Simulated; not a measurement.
## Li3Nb2O6 (charge +1): single-point calculation

The run: single-point calculation of Li3Nb2O6 (defect cell, 11 atoms in the cell, total charge +1). Method and program: DFT PBE, scalar-relativistic, plane waves, PAW, PAW set soft_1, no spin polarisation.

The structure derives from an entry of the Crystallography Open Database. Figures and captions count atoms from 1; the log counts them from 0 in places.

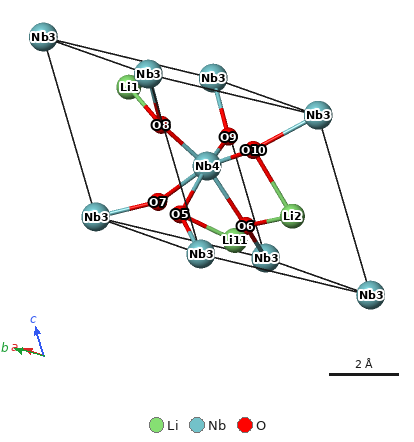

**Figure 1.** The input geometry (ball-and-stick view of the reduced cell, seen at an oblique angle; atoms are numbered from 1 in the order of the input).

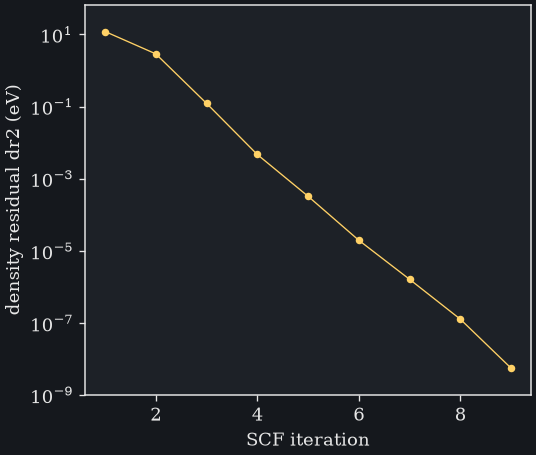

**Figure 2.** Convergence of the self-consistent field: density residual dr2 against the SCF iteration. The residual falls at every step.

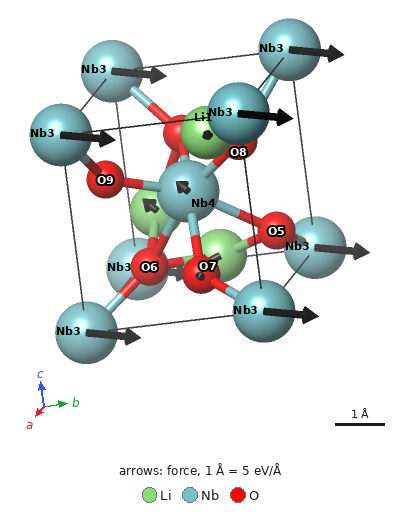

**Figure 3.** Forces on the atoms as black arrows (ball-and-stick view of the reduced cell, seen slightly off an axis; atoms are numbered from 1 in the order of the input); the smallest are left out. The largest act on Nb3 (5.89 eV/Å); Li11 (2.96 eV/Å); Li2 (2.17 eV/Å); Nb4 (1.90 eV/Å). The geometry is not a stationary point of this energy.

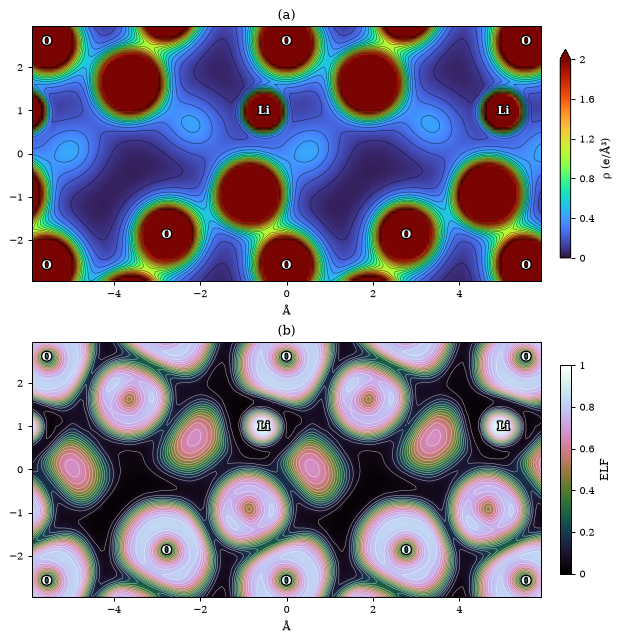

**Figure 4.** (a) valence pseudo-density; (b) electron localisation function on the (101) plane of the calculation cell. The section cuts through O and Li sites. Li–O (1.70 Å): the density is about 0.69 e/Å³ at the midpoint; the ELF is about 0.65 at the midpoint. Away from the nuclei the density in this plane falls to 0.04 e/Å³ at its lowest. The strong features right at Li lie inside the PAW spheres (semicore, d or f shells) and say nothing about bonding. Core electrons are frozen (PAW), so the fields are smoothed inside the atomic spheres.

The input that produced these results follows, with the program's output.

### Input file
```yaml
crystal:
  lattice:
    - [2.5949299914, 1.4981835291, 4.6726974601]
    - [-2.5949299914, 1.4981835291, 4.6726974601]
    - [0.0, -2.9963670581, 4.6726974601]
  atoms:
    - { symbol: Li, position: [0.2816176662, 0.2816176662, 0.2816176662] }
    - { symbol: Li, position: [0.7816176662, 0.7816176662, 0.7816176662] }
    - { symbol: Nb, position: [0.000479171, 0.000479171, 0.000479171] }
    - { symbol: Nb, position: [0.500479171, 0.500479171, 0.500479171] }
    - { symbol: O, position: [0.1105327098, 0.3579855023, 0.7210549507] }
    - { symbol: O, position: [0.7210549507, 0.1105327098, 0.3579855023] }
    - { symbol: O, position: [0.3579855023, 0.7210549507, 0.1105327098] }
    - { symbol: O, position: [0.2210549507, 0.8579855023, 0.6105327098] }
    - { symbol: O, position: [0.8579855023, 0.6105327098, 0.2210549507] }
    - { symbol: O, position: [0.6105327098, 0.2210549507, 0.8579855023] }
    - { symbol: Li, position: [0.4292481607, -0.0046119801, 0.684865779] }
total_charge: 1
basis:
  ecutwfc: 420
kpoints:
  mp_grid: { grid: [6, 6, 6] }
hamiltonian:
  xc: pbe
  pseudopotentials: { kind: paw, paw: { folder: soft_1 } }
scf:
  occupations: { method: gaussian, width: 0.05 }
output:
  forces: true
  stress: true
  eigenvalues: true
  write_density: true
  write_potential: true
  elf: true
  volumetric_format: npy
```

Run as:
```bash
dft run input.yaml --threads 4 --pin off --max-ram 8192MiB --backend cpu --events-out ev --progress --plain --runs-dir out
```

### Log
```
Engine: dft, aarch64-unknown-linux-gnu
Pseudopotentials: kind: paw
Pseudopotential: Li, paw, valence charge 3, recommended cutoff 420 eV (normal), [file]
Pseudopotential: Nb, paw, valence charge 13, recommended cutoff 420 eV (normal), [file]
Pseudopotential: O, paw, valence charge 6, recommended cutoff 420 eV (normal), [file]
Functional definition: PBE
  parameter kappa = 0.804
  parameter beta = 0.06672455060314922
  exchange = pbe_x(kappa = kappa, mu = beta*pi^2/3)
  correlation = pbe_c(beta = beta)
Crystal: 11 atoms, lattice volume = 108.996 Å³
Basis set: ecut = 420 eV, 2139 PW (Γ), exchange–correlation on 80×80×80 points (8 copies of the dense FFT grid, shifted against one another)
Bands: 46, of which v1, the nominal top of the filled ones, is band 35 counted from 1 (34 counted from 0)
Symmetry: 1 space group operations
Space group: P1 (ITA 1), of the structure as read, at distance tolerance 4.8e-5 Å
k-points: 112 of 216 (time reversal used)
Non-local potential: Li, projectors of the file, l = 0: 3, l = 1: 2, l = 2: 1
Non-local potential: Nb, projectors of the file, l = 0: 3, l = 1: 2, l = 2: 2, l = 3: 1
Non-local potential: O, projectors of the file, l = 0: 2, l = 1: 2, l = 2: 1
PAW form: soft (Blöchl's): semilocal exchange-correlation on the pseudo side does not see the compensation charge
PAW one-centre angular grid: Li, 110 points (default); XC on 96 Gauss nodes
PAW one-centre angular grid: Nb, 590 points (default); XC on 64 Gauss nodes
PAW one-centre angular grid: O, 110 points (default); XC on 64 Gauss nodes
Initial density: superposition of atomic densities (chi_scale 0.1, normalization cell, long waves kept (reshape's long-wave potential 0.01 eV rms))
Initial wavefunctions: pseudopotential atomic-orbital guess
Functional: x = pbe(κ = 0.804, μ = 0.2195149727645171), c = pbe(β = 0.06672455060314922)
SCF iter   1: F=—  HF=-13145.894321 eV  |F-HF|=—  |Δ(HF+E_count)|=         —  Δρ=1.05e-1  dr2=1.21e1  ethr=3.10e-3  ⟨swp⟩=6.0  Hψ=20493  notcnv=0  defer=17
preconditioner: auto → Resta (q_TF=auto, 2.534 Å⁻¹)  ε∞=4.8  [insulator: Δε(μ)=3.581 eV  Ē_g=12.627 eV  σ=0.050 eV  W_gap=1.00  n_scr=26 (ndim 8)  ℏωp=24.6 eV  f_vac=0.000  D(μ)=0.00/eV (n_scr^D=0)  ε∞_Penn≈4.8]
SCF iter   2: F=—  HF=-13143.597946 eV  |F-HF|=—  |Δ(HF+E_count)|=    2.30e0  Δρ=4.87e-2  dr2=2.90e0  ethr=3.10e-3  ⟨swp⟩=2.0  Hψ=9410  notcnv=0  defer=557
SCF iter   3: F=—  HF=-13143.052285 eV  |F-HF|=—  |Δ(HF+E_count)|=   5.46e-1  Δρ=9.59e-3  dr2=1.23e-1  ethr=3.10e-3  ⟨swp⟩=2.0  Hψ=7316  notcnv=0  defer=557
SCF iter   4: F=—  HF=-13143.056020 eV  |F-HF|=—  |Δ(HF+E_count)|=   3.74e-3  Δρ=1.92e-3  dr2=4.69e-3  ethr=1.76e-4  ⟨swp⟩=2.1  Hψ=8263  notcnv=0  defer=557
SCF iter   5: F=—  HF=-13143.059780 eV  |F-HF|=—  |Δ(HF+E_count)|=   3.76e-3  Δρ=4.38e-4  dr2=3.26e-4  ethr=6.71e-6  ⟨swp⟩=2.0  Hψ=7986  notcnv=0  defer=557
SCF iter   6: F=—  HF=-13143.060039 eV  |F-HF|=—  |Δ(HF+E_count)|=   2.58e-4  Δρ=1.33e-4  dr2=1.96e-5  ethr=4.66e-7  ⟨swp⟩=2.0  Hψ=6887  notcnv=0  defer=557
SCF iter   7: F=—  HF=-13143.060054 eV  |F-HF|=—  |Δ(HF+E_count)|=   1.57e-5  Δρ=3.61e-5  dr2=1.62e-6  ethr=2.80e-8  ⟨swp⟩=2.0  Hψ=7271  notcnv=0  defer=557
SCF iter   8: F=—  HF=-13143.060056 eV  |F-HF|=—  |Δ(HF+E_count)|=   1.32e-6  Δρ=9.63e-6  dr2=1.27e-7  ethr=2.31e-9  ⟨swp⟩=2.0  Hψ=7551  notcnv=0  defer=557
SCF iter   9: F=-13143.060056 eV  HF=-13143.060056 eV  |F-HF|=2.85e-9  |Δ(HF+E_count)|=   1.19e-7  Δρ=2.31e-6  dr2=5.58e-9  ethr=1.43e-10  ⟨swp⟩=15.6  Hψ=35728  notcnv=0
SCF 1 converged in 9 iterations: F = -13143.060056 eV  dr2 = 5.58e-9
  greatest PAW one-centre occupation: 1.000 electrons in one spin orbital (limit 2), on the Li atom at site 10 (counted from 0), in its partial waves of l = 0
SCF converged after 9 iterations
Free energy (F): -13143.060056 eV
Harris-Foulkes:  -13143.060056 eV  (|F-HF|=2.85e-9)
Internal energy: -13143.060056 eV  (E = F + TS)
E sigma→0 (E₀):  -13143.060056 eV
Fermi energy:    9.067487 eV
--- Per-component energies (eV) ---
  E_band       = -587.989729
  E_kinetic    = 1800.683266
  E_local      = -4265.306774  (includes V_loc(G=0)·N_el)
  E_nonlocal   = 432.539252
  E_hartree    = 1482.285560
  E_xc         = -783.946005
  E_vxc        = -978.641315  (∫ρ·V_xc dr)
  E_paw        = -7207.942912  (= ΣΔE_a)
  E_vpaw       = -541.840066  (= ΣTr[D̂ρ^β])
  E_aug_tail   = 0.005473  (compensation charges beyond the density's cutoff)
  E_ewald      = -4601.377915
  E_smearing   = -0.000000  (= −TS)
  E_closure    = -0.000000  (closes the sum)
  E_deformation_potential = 18.560449  (in the stress; not in F)
  Σ components = -13143.060056   (vs F -13143.060056, Δ=0.00e0)
--- Forces (eV/Å), atoms counted from 1 ---
  atom   1  Li    -0.51467568     0.57393214    -0.67649371
  atom   2  Li     1.64136890    -0.12048269     1.40702072
  atom   3  Nb    -2.97107641    -4.44715331    -2.46357934
  atom   4  Nb     0.16799278     1.09392299     1.54232493
  atom   5  O      0.27524484     0.17931197    -0.10610426
  atom   6  O     -0.00184992    -0.06248275     0.20580650
  atom   7  O     -0.12425566     0.79324367    -0.20752528
  atom   8  O     -0.38508381    -0.00007687     1.03112550
  atom   9  O     -0.25893549    -0.12933413     0.05047393
  atom  10  O      0.05379110     0.12078606    -0.22390930
  atom  11  Li     2.11748231     1.99832874    -0.55913317
  max |Σ_I F_I| component: 6.51e-6 eV/Å
--- Stress (GPa, compression-positive) ---
       18.884277       6.325212       3.085986
        6.325250      20.507055       3.974089
        3.086024       3.974115      11.921548
  P = ⅓ Tr σ = 17.1043 GPa (171.043 kbar)
--- Band table (eV; the first three rows and the last of 112) ---
  k-point 0: bands = ["-46.9006", "-46.5577", "-36.5191", "-35.5236", "-34.8489", "-23.3173", "-23.0820", "-22.9926", "-22.8002", "-22.7475", "-22.6869", "-9.5228", "-9.0370", "-8.9060", "-8.1273", "-7.7828", "-7.6623", "2.7916", "3.1651", "3.2488", "3.2923", "3.3981", "4.0150", "5.1939", "5.3976", "5.4252", "5.7459", "6.3018", "6.3735", "6.4492", "6.7050", "6.7250", "6.9984", "7.3296", "7.4717", "10.6376", "11.0682", "11.4315", "12.3128", "12.5103", "12.6608", "14.7427", "14.8673", "14.9325", "17.0372", "17.1814"]
  k-point 1: bands = ["-46.9005", "-46.5578", "-36.5195", "-35.5236", "-34.8489", "-23.3128", "-23.0785", "-22.9869", "-22.8055", "-22.7512", "-22.6925", "-9.4443", "-8.9883", "-8.8586", "-8.2043", "-7.8477", "-7.7371", "2.8667", "3.1050", "3.2748", "3.5809", "3.6292", "4.1190", "4.9211", "5.0596", "5.2515", "5.7357", "6.1903", "6.3452", "6.5570", "6.6614", "6.8943", "6.9961", "7.2580", "7.4113", "10.7112", "11.1111", "11.3669", "12.3347", "12.5759", "12.6532", "14.8392", "14.9884", "15.1152", "16.9222", "17.1290"]
  k-point 2: bands = ["-46.9004", "-46.5578", "-36.5202", "-35.5236", "-34.8489", "-23.3038", "-23.0712", "-22.9744", "-22.8171", "-22.7585", "-22.7044", "-9.2376", "-8.8806", "-8.7446", "-8.3911", "-8.0063", "-7.9034", "3.0757", "3.2401", "3.5517", "3.8811", "4.0326", "4.2532", "4.4793", "4.6934", "4.9331", "5.5788", "5.6340", "6.2591", "6.6002", "6.8459", "6.8796", "7.0109", "7.1450", "7.3979", "10.9274", "11.1928", "11.6185", "12.0795", "12.5133", "12.5625", "14.9895", "15.3912", "15.7623", "16.7329", "16.9065"]
  k-point 111: bands = ["-46.9004", "-46.5578", "-36.5193", "-35.5236", "-34.8489", "-23.3087", "-23.0653", "-22.9674", "-22.8221", "-22.7602", "-22.7113", "-9.0610", "-8.7697", "-8.6423", "-8.6315", "-8.1572", "-7.9483", "3.5025", "3.8825", "3.9476", "4.0332", "4.1756", "4.2364", "4.4547", "4.6343", "4.9095", "5.0037", "5.1089", "5.2358", "6.2002", "6.6936", "6.8937", "7.0040", "7.1856", "7.3560", "11.4775", "11.9894", "12.0476", "12.0947", "12.2444", "12.3880", "15.6536", "15.7804", "15.8958", "16.0128", "16.4253"]
```

### Key numbers

```csv
quantity,value
outcome,converged
electrons treated,70
free energy,−13143.0601 eV
Fermi energy,9.067 eV
gap on the k-point mesh,3.14 eV
pressure,17.10 GPa
largest force (length of the vector),5.888 eV/Å
hardware,"4 threads of Arm Neoverse N1, 98 GiB of memory available, shared host"
wall time,38 s (CPU time 2.5 min)
peak memory,0.7 GiB
```
